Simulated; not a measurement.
# Counting the atoms in a cell of BiTe

BiTe in the orthorhombic space group Pmmn, with a = 4.525 Å, b = 6.391 Å and c = 4.523 Å. This is the relaxed structure, by PBEsol.

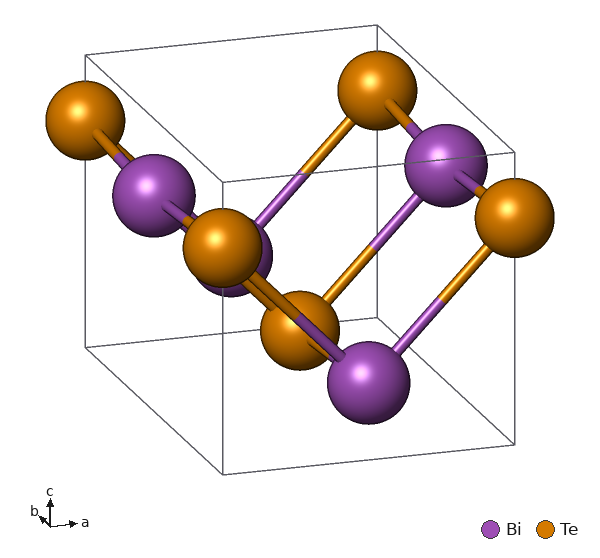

An atom on a face belongs half to this cell, one on an edge a quarter and one at a corner an eighth, since the neighbouring cells share it. That gives:

| element | place | drawn | share of each | atoms |
| --- | --- | --- | --- | --- |
| Bi | on a face | 4 | 1/2 | 2 |
| Te | on an edge | 4 | 1/4 | 1 |
| Te | inside | 1 | 1 | 1 |

So the cell holds 2 Bi and 2 Te, which is two formula units of BiTe.

Its volume is 130.79 Å³ and the atoms in it weigh 673.16 u, so the density is 673.16 × 1.6605 / 130.79 = 8.55 g/cm³.

Measured cost: 1.8 min on 4 threads of Arm Neoverse V1, shared host (cell relaxation, PBEsol, BiTe, 4 atoms, k-mesh 10×10×8, cutoff 420 eV).
